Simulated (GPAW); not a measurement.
The B K edge of atom 2 in YB2 (P6/mmm), with 3 B at 1.91 Å (trigonal planar, site symmetry -6m2), was computed in 2 ways: excited-electron core hole (neutral cell) and no core hole. Program and functional: GPAW, LDA, Gaussian full width 0.9 eV up to 4 eV, rising linearly to 3.5 eV at 25 eV; cells of 3 and 24 atoms (the run without a hole in the smaller).

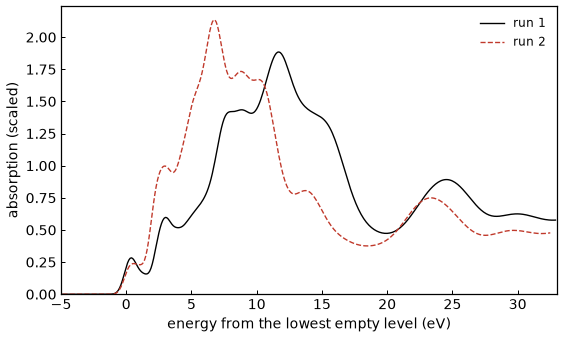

Each run is counted from its own lowest empty level or Fermi level and scaled to a mean of 1 over its first 20 eV.

Question: Which run is which?

Run 1: no core hole (area from −2 to 6 eV 2.7, main maxima 0.4 eV (0.28), 3.0 eV (0.60) and 11.7 eV (1.88)). Run 2: excited-electron core hole (neutral cell) (area from −2 to 6 eV 5.3, main maxima 3.0 eV (1.00), 6.7 eV (2.13), 8.8 eV (1.73) and 23.4 eV (0.75)). With each curve scaled to its own mean, the area from −2 to 6 eV with the hole is 5.3 against 2.7, and the centre of weight from −1 to 20 eV moves by -2.1 eV: the hole pulls the absorber's empty states down.

Run times and hardware (GPAW, LDA, YB2, cutoff 430 eV), all on 4 MPI ranks of Arm Neoverse V2, shared host:

| run | atoms | k-mesh | spectrum's k-mesh | empty bands | core hole | wall time |
| --- | --- | --- | --- | --- | --- | --- |
| SCF | 3 | 9×9×7 | – | – | – | 4 s |
| core-level spectrum | 3 | 12×12×9 | 11×11×8 | 30 | – | 26 s |
| core-level spectrum | 24 | 5×5×3 | 6×6×4 | 216 | XCH | 22 min |

[Hosts, paths, dates, database ids (printed as entryN), source tags and the programs' standing remarks are cut or masked in the printed files.]

[Lists of maxima count a maximum above −3 eV only where it reaches 4 % of the highest in the window and stands out from its surroundings by 2 % of it (1.5 % where it reaches 55 %); shoulders and weaker maxima are passed over, and of the rest the first, up to two pre-edge ones and the few strongest are named.]
